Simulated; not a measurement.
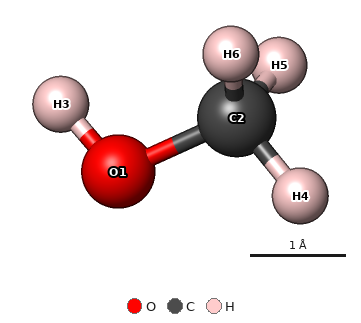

The input geometry (ball-and-stick view, seen at a tilt; atoms are numbered from 1 in the order of the input).

## CH$_{4}$O: single-point calculation

CH$_{4}$O, computed with RKS PBE-D4/def2-TZVPP.

The geometry comes from this level: PBE0-D4/def2-TZVP.

Input
```yaml
crystal:
  periodic: [false, false, false]
  atoms:
    - {symbol: O, position_ang: [0.475639, -0.704926, -0.368847]}
    - {symbol: C, position_ang: [-0.464060, -1.721916, -0.108314]}
    - {symbol: H, position_ang: [1.095473, -0.668530, 0.362317]}
    - {symbol: H, position_ang: [-1.154732, -1.742742, -0.951887]}
    - {symbol: H, position_ang: [0.002673, -2.711418, -0.025882]}
    - {symbol: H, position_ang: [-1.044926, -1.531159, 0.802705]}
basis:
  gaussian: {orbitals: def2-TZVPP}
hamiltonian: {xc: pbe, dispersion: d4}
```

Machine: 4 threads of AMD EPYC, 31 GiB of memory available, shared host.

Launched with:
```bash
dft run in.yaml --threads 4 --pin off --events-out ev --progress --plain --max-ram 9574MiB
```

Output
```
Functional definition: PBE
  name "PBE"
  cite "Perdew, Burke & Ernzerhof, Phys. Rev. Lett. 77, 3865 (1996) doi:10.1103/PhysRevLett.77.3865"
  parent pbe
  parameter kappa = 0.804
  parameter beta = 0.06672455060314922
  exchange = pbe_x(kappa = kappa, mu = beta*pi^2/3)
  correlation = pbe_c(beta = beta)
567 factors; their error is unknown
mean field evaluation 1: about -3139.5064 eV, gradient 5.9e1 eV
mean field evaluation 2: about -3124.7809 eV, gradient 1.0e2 eV
mean field evaluation 4: about -3146.4317 eV, gradient 6.8e0 eV
mean field evaluation 8: about -3146.5187 eV, gradient 2.1e-2 eV
mean field evaluation 16: about -3146.5055 eV, gradient 2.5e-5 eV
mean field -3146.50547187 eV, -115.6319433134 hartree, gradient 2.5e-5 eV, S^2 0.000000; 0 other end points of the search recorded, 0 dependent functions left out
reference -3146.50550380 eV, -115.6319444867 hartree; 9, 9 occupied and 109, 109 virtual orbitals, 567 factors
Total energy: -3146.54704386 eV, -115.6334710557 hartree
```

Results in brief

| quantity | value |
| --- | --- |
| outcome | converged |
| total energy | −3146.5470 eV |
| mean-field energy | −3146.5055 eV |
| dispersion energy | −0.0415 eV |
| SCF solution under orbital rotations | stable |
| peak memory | 0.57 GiB |
